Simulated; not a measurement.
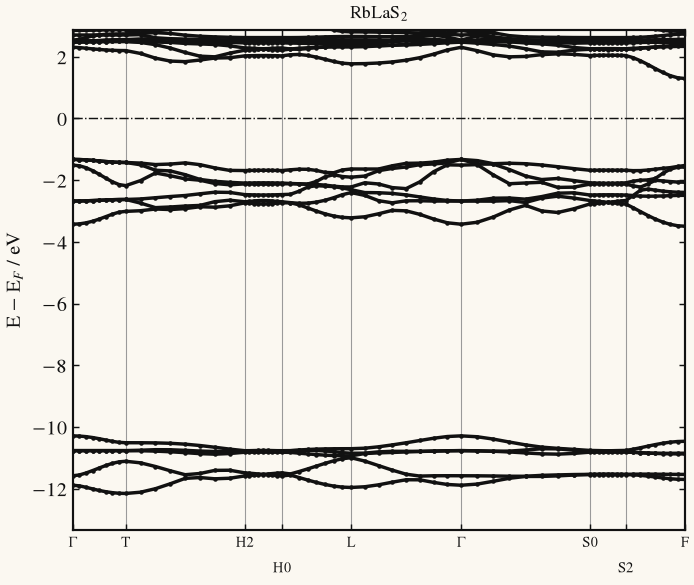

Band structure. Energies are counted from the Fermi level. The path runs straight from each named point to the next.

**Which Bravais lattice do the labels of the path belong to?**

A rhombohedral lattice: the path Γ–T–H2–H0–L–Γ–S0–S2–F runs through the special points of its Brillouin zone.

Structure: RbLaS₂, space group R-3m (No. 166), 4 atoms in the cell.

DFT, PBE, all-electron LAPW, scalar-relativistic, no spin polarisation, 7×7×7 k mesh, Fermi-Dirac smearing of 0.03 eV.

**Read off the fundamental gap and say whether it is direct.**

The material is gapped. The gap along this path is 2.62 eV and indirect, from the valence-band top at Γ to the conduction-band bottom at F; the smallest direct gap is 2.82 eV, at F.

**How many bands meet at the valence-band top?**

Two bands meet at the valence-band top at Γ: it is doubly degenerate (spin aside). The next level lies only 0.18 eV lower.

**How much do the top valence band and the lowest conduction band disperse along the path?**

The top valence band spans 0.4 eV and the lowest conduction band 1.0 eV.

**What are the direct gaps at T, S2 and H0?**

The direct gaps are 3.63 eV at T, 3.72 eV at S2 and 3.72 eV at H0.

The run behind this (4 atoms in its input) took 68 s of wall time on one thread (processor not recorded). The program was a development build.
